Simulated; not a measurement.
Run report: PtS2F, geometry relaxation (part 1 of 3)

PtS2F (slab, 4 atoms in the cell), computed with DFT PBE+D3(BJ), scalar-relativistic, plane waves, PAW, PAW set soft_1, spin-polarised.

The structure derives from an entry of the Crystallography Open Database. The input holds or restrains some coordinates. Forces given for the steps count only the free coordinates.

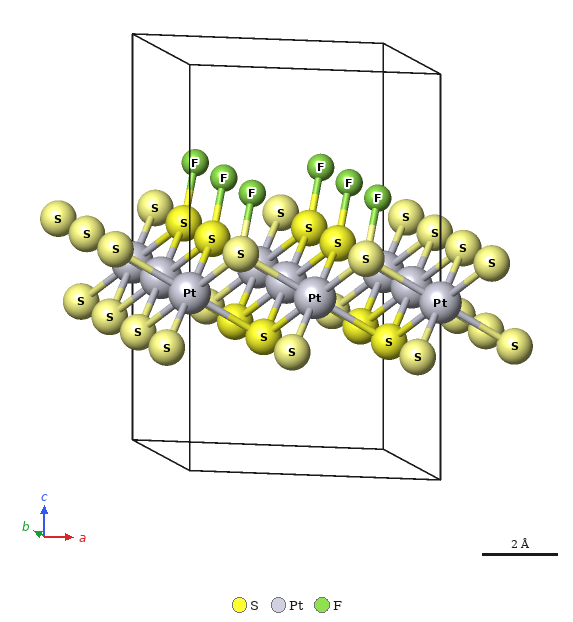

The starting structure (ball-and-stick view of the 2 × 2 repeat of the cell, with the vacuum cut short, seen slightly off an axis; neighbours outside the cell are drawn fainter). An atom can appear more than once, as a periodic image.

Input:
```yaml
crystal:
  lattice:
    - [3.5415278079, 0.0, 0.0]
    - [-1.7707639039, 3.0670530498, 0.0]
    - [0.0, 0.0, 17.9835307746]
  atoms:
    - { symbol: S, position: [0.6666666667, 0.3333333333, 0.2224257322] }
    - { symbol: Pt, position: [0.0, 0.0, 0.2914758761] }
    - { symbol: S, position: [0.3333333333, 0.6666666667, 0.3605260199] }
    - { symbol: F, position: [0.5, 1.0, 0.4454548225], spin: 1.0 }
basis:
  ecutwfc: 420
kpoints:
  mp_grid: { grid: [9, 9, 1] }
hamiltonian:
  xc: pbe
  pseudopotentials: { kind: paw, paw: { folder: soft_1 } }
  dispersion: d3bj
scf:
  occupations: { method: gaussian, width: 0.05 }
output:
  forces: true
  eigenvalues: true
  populations: true
magnetization:
  spin_polarized: true
relax:
  adjacent_minimum: "off"
  f_tol: 0.025
  max_steps: 16
  constraints: [{ sites: [0, 1, 2] }, { sites: [3], fix: xy }]
efield:
  axis: 3
  dipole_correction: true
  ramp_width: 0.04
```

Run as:
```bash
dft run input.yaml --threads 1 --pin off --max-ram 3072MiB --backend cpu --events-out ev --progress --plain --runs-dir out
```

The program's output:
```
Engine: dft, aarch64-unknown-linux-gnu
Pseudopotentials: kind: paw
Pseudopotential: S, paw, valence charge 6, recommended cutoff 420 eV (normal), [file]
Pseudopotential: Pt, paw, valence charge 18, recommended cutoff 420 eV (normal), [file]
Pseudopotential: F, paw, valence charge 7, recommended cutoff 420 eV (normal), [file]
Functional definition: PBE
  parameter kappa = 0.804
  parameter beta = 0.06672455060314922
  exchange = pbe_x(kappa = kappa, mu = beta*pi^2/3)
  correlation = pbe_c(beta = beta)
Crystal: 4 atoms, lattice volume = 195.338 Å³
Basis set: ecut = 420 eV, 3775 PW (Γ), exchange–correlation on 48×48×250 points (8 copies of the dense FFT grid, shifted against one another)
Bands: 23, of which v1, the nominal top of the filled ones, is band 19 counted from 1 (18 counted from 0)
Symmetry: 2 space group operations
k-points: 25 of 81 (time reversal used)
Non-local potential: S, projectors of the file, l = 0: 2, l = 1: 2, l = 2: 1
Non-local potential: Pt, projectors of the file, l = 0: 3, l = 1: 2, l = 2: 2, l = 3: 1
Non-local potential: F, projectors of the file, l = 0: 2, l = 1: 2, l = 2: 1
PAW form: soft (Blöchl's): semilocal exchange-correlation on the pseudo side does not see the compensation charge
PAW one-centre angular grid: S, 110 points (default); XC on 64 Gauss nodes
PAW one-centre angular grid: Pt, 590 points (default); XC on 64 Gauss nodes
PAW one-centre angular grid: F, 110 points (default); XC on 64 Gauss nodes
Initial density: superposition of atomic densities (neutral atoms: chi_scale 0, normalization atom)
Starting moments: Σ|m| = 1 μB on 1 of 4 sites
Initial wavefunctions: pseudopotential atomic-orbital guess
Functional: x = pbe(κ = 0.804, μ = 0.2195149727645171), c = pbe(β = 0.06672455060314922)
SCF iter   1: F=—  HF=-15137.204400 eV  |F-HF|=—  |Δ(HF+E_count)|=         —  Δρ=4.37e-2 (↑2.61e-2 ↓4.37e-2)  dr2=9.22e0  dr2_m=7.12e-1  M=0.507 μB ∫|m|=0.553 μB  β_m=0.61  ethr=3.10e-3  p=0.000 e·Å  D=5.41e-6 V/Å  ΔV_dip=-0.00 eV  dr2_dipole=1.30e-1  V_vac-E_F(+/−)=5.00/5.00 eV  ⟨swp⟩=11.0  Hψ=8001  notcnv=0
Mixer restart at iter 1: flushing history
efield: sawtooth ramp at fractional position 0.8139 (placed from the atoms, in the widest stretch of the axis that holds none; the zero of the levels goes with the place), width 0.0400; the density the first Hamiltonian is built on has a dipole p = 0.000 e·Å; the dipole correction subtracts the counter field D = 5.41e-6 V/Å, which shifts the + side's vacuum level by -0.00 eV against the − side's; the planar-averaged density in the ramp window peaks in size at 4.6e-6 e/Å³
preconditioner: auto → LDOS  [metal: Δε(μ)=0.029 eV  Ē_g=9.011 eV  σ=0.050 eV  W_gap=0.31  n_scr=16 (ndim 8)  ℏωp=13.8 eV  f_vac=0.631  D(μ)=2.79/eV (n_scr^D=8)]
spin=Collinear: LDOS preconditioning applied to the charge; magnetization (m = ρ↑ − ρ↓) channel mixes plain (no charge-response kernel on spin).
SCF iter   2: F=—  HF=-15137.149992 eV  |F-HF|=—  |Δ(HF+E_count)|=   5.44e-2  Δρ=2.36e-2 (↑1.63e-2 ↓2.36e-2)  dr2=3.81e0  dr2_m=1.52e-1  M=0.464 μB ∫|m|=0.511 μB  β_m=0.47  ethr=3.10e-3  p=-0.005 e·Å  D=-4.78e-3 V/Å  ΔV_dip=0.09 eV  dr2_dipole=1.04e-1  V_vac-E_F(+/−)=5.30/5.22 eV  ⟨swp⟩=2.7  Hψ=2497  notcnv=0  defer=8
density mixer auto → msr1: a metal under ldos (density of states about μ 0.74 of a free-electron gas's, 16 screened modes)
SCF iter   3: F=—  HF=-15137.233955 eV  |F-HF|=—  |Δ(HF+E_count)|=   8.40e-2  Δρ=6.82e-3 (↑6.82e-3 ↓5.72e-3)  dr2=5.54e-1  dr2_m=9.94e-3  M=0.359 μB ∫|m|=0.399 μB  β_m=0.64  ethr=3.10e-3  p=-0.050 e·Å  D=-4.67e-2 V/Å  ΔV_dip=0.84 eV  dr2_dipole=5.73e-2  V_vac-E_F(+/−)=6.25/5.41 eV  ⟨swp⟩=3.1  Hψ=2491  notcnv=0  defer=9
SCF iter   4: F=—  HF=-15137.193654 eV  |F-HF|=—  |Δ(HF+E_count)|=   4.03e-2  Δρ=3.27e-3 (↑3.27e-3 ↓2.79e-3)  dr2=6.61e-2  dr2_m=5.38e-3  M=0.247 μB ∫|m|=0.271 μB  β_m=0.68  ethr=1.50e-3  p=-0.118 e·Å  D=-1.10e-1 V/Å  ΔV_dip=1.97 eV  dr2_dipole=4.88e-3  V_vac-E_F(+/−)=7.38/5.41 eV  ⟨swp⟩=2.3  Hψ=1929  notcnv=0  defer=10
SCF iter   5: F=—  HF=-15137.189832 eV  |F-HF|=—  |Δ(HF+E_count)|=         —  Δρ=1.36e-3 (↑1.25e-3 ↓1.36e-3)  dr2=9.13e-3  dr2_m=1.43e-3  M=0.178 μB ∫|m|=0.194 μB  β_m=0.68  ethr=1.79e-4  p=-0.138 e·Å  D=-1.28e-1 V/Å  ΔV_dip=2.29 eV  dr2_dipole=1.93e-3  V_vac-E_F(+/−)=7.72/5.43 eV  ⟨swp⟩=3.2  Hψ=2140  notcnv=0  defer=10
SCF iter   6: F=—  HF=-15137.192819 eV  |F-HF|=—  |Δ(HF+E_count)|=   2.99e-3  Δρ=9.36e-4 (↑7.06e-4 ↓9.36e-4)  dr2=1.52e-3  dr2_m=9.32e-4  M=0.131 μB ∫|m|=0.144 μB  β_m=0.84  ethr=2.47e-5  p=-0.143 e·Å  D=-1.32e-1 V/Å  ΔV_dip=2.38 eV  dr2_dipole=2.77e-4  V_vac-E_F(+/−)=7.79/5.41 eV  ⟨swp⟩=2.6  Hψ=1886  notcnv=0  defer=10
SCF iter   7: F=—  HF=-15137.195616 eV  |F-HF|=—  |Δ(HF+E_count)|=   2.80e-3  Δρ=5.14e-4 (↑5.05e-4 ↓5.14e-4)  dr2=9.40e-4  dr2_m=4.05e-4  M=0.066 μB ∫|m|=0.074 μB  β_m=0.92  ethr=4.10e-6  p=-0.145 e·Å  D=-1.35e-1 V/Å  ΔV_dip=2.42 eV  dr2_dipole=1.34e-4  V_vac-E_F(+/−)=7.84/5.41 eV  ⟨swp⟩=2.4  Hψ=2167  notcnv=0  defer=10
SCF iter   8: F=—  HF=-15137.195972 eV  |F-HF|=—  |Δ(HF+E_count)|=   3.56e-4  Δρ=3.00e-4 (↑2.95e-4 ↓3.00e-4)  dr2=4.05e-4  dr2_m=1.14e-4  M=0.031 μB ∫|m|=0.035 μB  β_m=0.96  ethr=2.54e-6  p=-0.147 e·Å  D=-1.36e-1 V/Å  ΔV_dip=2.45 eV  dr2_dipole=6.12e-5  V_vac-E_F(+/−)=7.84/5.39 eV  ⟨swp⟩=3.0  Hψ=2732  notcnv=0  defer=10
SCF iter   9: F=—  HF=-15137.196066 eV  |F-HF|=—  |Δ(HF+E_count)|=   9.32e-5  Δρ=1.62e-4 (↑1.40e-4 ↓1.62e-4)  dr2=8.30e-5  dr2_m=2.53e-5  M=0.014 μB ∫|m|=0.016 μB  β_m=0.90  ethr=1.09e-6  p=-0.147 e·Å  D=-1.36e-1 V/Å  ΔV_dip=2.45 eV  dr2_dipole=8.88e-6  V_vac-E_F(+/−)=7.84/5.40 eV  ⟨swp⟩=2.2  Hψ=1869  notcnv=0  defer=10
SCF iter  10: F=—  HF=-15137.196087 eV  |F-HF|=—  |Δ(HF+E_count)|=   2.18e-5  Δρ=4.68e-5 (↑4.68e-5 ↓4.66e-5)  dr2=1.35e-5  dr2_m=2.15e-6  M=0.004 μB ∫|m|=0.004 μB  β_m=0.77  ethr=2.24e-7  p=-0.147 e·Å  D=-1.36e-1 V/Å  ΔV_dip=2.44 eV  dr2_dipole=1.14e-6  V_vac-E_F(+/−)=7.84/5.40 eV  ⟨swp⟩=2.1  Hψ=1991  notcnv=0  defer=10
SCF iter  11: F=—  HF=-15137.196086 eV  |F-HF|=—  |Δ(HF+E_count)|=   1.07e-6  Δρ=9.21e-6 (↑9.21e-6 ↓8.64e-6)  dr2=9.38e-7  dr2_m=5.61e-8  M=0.000 μB ∫|m|=0.000 μB  β_m=0.80  ethr=3.65e-8  p=-0.147 e·Å  D=-1.36e-1 V/Å  ΔV_dip=2.44 eV  dr2_dipole=2.14e-7  V_vac-E_F(+/−)=7.84/5.40 eV  ⟨swp⟩=3.0  Hψ=2550  notcnv=0  defer=10
SCF iter  12: F=—  HF=-15137.196087 eV  |F-HF|=—  |Δ(HF+E_count)|=   3.17e-7  Δρ=3.61e-6 (↑3.61e-6 ↓3.45e-6)  dr2=9.49e-8  dr2_m=5.98e-9  M=0.000 μB ∫|m|=0.000 μB  β_m=0.75  ethr=2.54e-9  p=-0.146 e·Å  D=-1.36e-1 V/Å  ΔV_dip=2.44 eV  dr2_dipole=2.10e-9  V_vac-E_F(+/−)=7.84/5.40 eV  ⟨swp⟩=7.1  Hψ=5609  notcnv=0
SCF iter  13: F=-15137.196087 eV  HF=-15137.196087 eV  |F-HF|=8.50e-8  |Δ(HF+E_count)|=   4.45e-8  Δρ=1.43e-6 (↑1.28e-6 ↓1.43e-6)  dr2=8.56e-9  dr2_m=6.00e-10  M=0.000 μB ∫|m|=0.000 μB  ethr=2.56e-10  p=-0.146 e·Å  D=-1.36e-1 V/Å  ΔV_dip=2.44 eV  dr2_dipole=3.04e-11  V_vac-E_F(+/−)=7.84/5.40 eV  ⟨swp⟩=4.5  Hψ=3157  notcnv=0
WARN: the starting moments were not kept: the SCF closed with an absolute magnetisation of 7.9e-5 μB, where they sum to 1 μB in size (1 site). That is at most 0.1 of that sum. Measured as dr2_m measures the in/out step, that magnetisation stands 1.7e-9 eV from none, at or under the dr2_threshold of 1.6e-5 eV: it is no larger than a step whose dr2_m would equal this threshold. The system may hold no moment; this SCF shows only that its start led to no more than that. To try another start: raise the starting moments (crystal.atoms[].spin, magnetization.per_species, magnetization.initial_magnetization, or on a non-collinear deck that types none of these the spinor_matrix: blocks that start its atoms; where the total moment is fixed, keep their sum and leave initial_magnetization as it is; typed ones take the place of any that the run laid by itself, positive ones on a crystal's lanthanoids without a Hubbard term where scf.initial_density.shell_occupations: [] is typed) or, if the notice of its spin-set hold's release reads "site moments contracting" or "site moments show no strong build", lengthen the hold (scf.mixing.spin_hold: { on: { confirm: 4 } }). Each may lead to a state that holds a moment. A second SCF, from the converged charge density, with the starting moments and any scf.initial_density.shell_occupations laid on it anew, would have followed, and was not run: the deck does not ask for one (magnetization.retry_lost_moments is false, the default). To let it run, set magnetization.retry_lost_moments: true and run the deck again, where that key's refused combinations let it; where memory then withholds it, that run's warning says so.
SCF 1 converged in 13 iterations: F = -15137.196087 eV  dr2 = 8.56e-9
  greatest PAW one-centre occupation: 1.000 electrons in one spin orbital (limit 2), on the Pt atom at site 1 (counted from 0), in its partial waves of l = 0
relax step   1: F+E_penalty+E_count = -15137.19608676 eV  Δ(F+E_penalty+E_count) = +0.000e0 eV  max|allowed force component| = 7.610e-1 eV/Å  Δτ_max = 0.0000 Å  (13 SCF iters, dr2 threshold 1.56e-5 eV, accepted)
Initial density: handed on by an earlier stage of this run
Starting moments: Σ|m| = 1 μB on 1 of 4 sites; this step starts from the density that it was given
Initial wavefunctions: those handed on with the density
iter 1 solved again at ethr=3.26e-5 eV; its pass at ethr=3.10e-3 eV (dr2=1.21e-2 eV) is discarded
SCF iter   1: F=—  HF=-15137.212965 eV  |F-HF|=—  |Δ(HF+E_count)|=         —  Δρ=2.59e-3 (↑1.97e-3 ↓2.59e-3)  dr2=1.16e-2  dr2_m=5.24e-3  M=0.001 μB ∫|m|=0.008 μB  β_m=0.30  ethr=3.26e-5  p=-0.146 e·Å  D=-1.36e-1 V/Å  ΔV_dip=2.44 eV  dr2_dipole=2.87e-3  V_vac-E_F(+/−)=7.80/5.36 eV  ⟨swp⟩=2.0  Hψ=3951  notcnv=0  defer=16
efield: sawtooth ramp at fractional position 0.8139 (handed on by an earlier solve), width 0.0400; the density the first Hamiltonian is built on has a dipole p = -0.146 e·Å; the dipole correction subtracts the counter field D = -1.36e-1 V/Å, which shifts the + side's vacuum level by +2.44 eV against the − side's; the planar-averaged density in the ramp window peaks in size at 3.7e-6 e/Å³
preconditioner: auto → LDOS  [metal: Δε(μ)=0.041 eV  Ē_g=10.278 eV  σ=0.050 eV  W_gap=0.43  n_scr=10 (ndim 8)  ℏωp=14.3 eV  f_vac=0.638  D(μ)=2.33/eV (n_scr^D=8)]
spin=Collinear: LDOS preconditioning applied to the charge; magnetization (m = ρ↑ − ρ↓) channel mixes plain (no charge-response kernel on spin).
SCF iter   2: F=—  HF=-15137.213613 eV  |F-HF|=—  |Δ(HF+E_count)|=   6.48e-4  Δρ=1.78e-3 (↑1.43e-3 ↓1.78e-3)  dr2=6.20e-3  dr2_m=2.76e-3  M=0.001 μB ∫|m|=0.006 μB  β_m=0.63  ethr=3.12e-5  p=-0.143 e·Å  D=-1.33e-1 V/Å  ΔV_dip=2.38 eV  dr2_dipole=1.56e-3  V_vac-E_F(+/−)=7.75/5.37 eV  ⟨swp⟩=1.5  Hψ=1176  notcnv=0  defer=16
density mixer auto → msr1: a metal under ldos (density of states about μ 0.74 of a free-electron gas's, 16 screened modes)
SCF iter   3: F=—  HF=-15137.214439 eV  |F-HF|=—  |Δ(HF+E_count)|=   8.26e-4  Δρ=2.55e-4 (↑2.55e-4 ↓1.77e-4)  dr2=2.84e-4  dr2_m=1.55e-5  M=0.000 μB ∫|m|=0.001 μB  β_m=0.78  ethr=1.68e-5  p=-0.136 e·Å  D=-1.26e-1 V/Å  ΔV_dip=2.27 eV  dr2_dipole=3.39e-5  V_vac-E_F(+/−)=7.65/5.39 eV  ⟨swp⟩=1.9  Hψ=1644  notcnv=0  defer=16
SCF iter   4: F=—  HF=-15137.214713 eV  |F-HF|=—  |Δ(HF+E_count)|=   2.74e-4  Δρ=7.47e-5 (↑7.47e-5 ↓4.31e-5)  dr2=2.11e-5  dr2_m=1.43e-6  M=0.000 μB ∫|m|=0.001 μB  β_m=0.78  ethr=7.67e-7  p=-0.136 e·Å  D=-1.26e-1 V/Å  ΔV_dip=2.26 eV  dr2_dipole=4.44e-7  V_vac-E_F(+/−)=7.65/5.39 eV  ⟨swp⟩=2.2  Hψ=1878  notcnv=0  defer=16
iter 5 did not close the SCF: its close was put off for a magnetic moment that had not settled (scf_convergence_deferred on its scf_iter line)
SCF iter   5: F=-15137.214727 eV  HF=-15137.214732 eV  |F-HF|=5.11e-6  |Δ(HF+E_count)|=   1.92e-5  Δρ=3.43e-5 (↑3.11e-5 ↓3.43e-5)  dr2=1.44e-5  dr2_m=1.41e-7  M=0.000 μB ∫|m|=0.000 μB  β_m=0.75  ethr=5.71e-8  p=-0.135 e·Å  D=-1.26e-1 V/Å  ΔV_dip=2.26 eV  dr2_dipole=2.52e-6  V_vac-E_F(+/−)=7.64/5.39 eV  ⟨swp⟩=8.3  Hψ=6188  notcnv=0
SCF iter   6: F=-15137.214739 eV  HF=-15137.214736 eV  |F-HF|=2.59e-6  |Δ(HF+E_count)|=   4.59e-6  Δρ=1.69e-5 (↑1.69e-5 ↓1.63e-5)  dr2=2.00e-6  dr2_m=5.48e-9  M=0.000 μB ∫|m|=0.000 μB  ethr=3.88e-8  p=-0.135 e·Å  D=-1.25e-1 V/Å  ΔV_dip=2.25 eV  dr2_dipole=7.69e-8  V_vac-E_F(+/−)=7.64/5.39 eV  ⟨swp⟩=5.2  Hψ=4049  notcnv=0
the starting moments were not kept: the SCF closed with an absolute magnetisation of 2.2e-4 μB, where they sum to 1 μB in size (1 site). That is at most 0.1 of that sum. Measured as dr2_m measures the in/out step, that magnetisation stands 1.4e-8 eV from none, at or under the dr2_threshold of 3.6e-5 eV: it is no larger than a step whose dr2_m would equal this threshold.
SCF 2 converged in 6 iterations: F = -15137.214739 eV  dr2 = 2.00e-6
relax step   2: F+E_penalty+E_count = -15137.21473906 eV  Δ(F+E_penalty+E_count) = -1.865e-2 eV  max|allowed force component| = 5.395e-1 eV/Å  Δτ_max = 0.0286 Å  (6 SCF iters, dr2 threshold 3.62e-5 eV, accepted)
```

Cost: a run of the PBE+D3(BJ) relaxation behind this (4 atoms in its input) took 99 s (wall time) on one thread of Arm Neoverse V2, with a peak memory of 0.51 GiB. The host was shared with other jobs. The program was a development build.
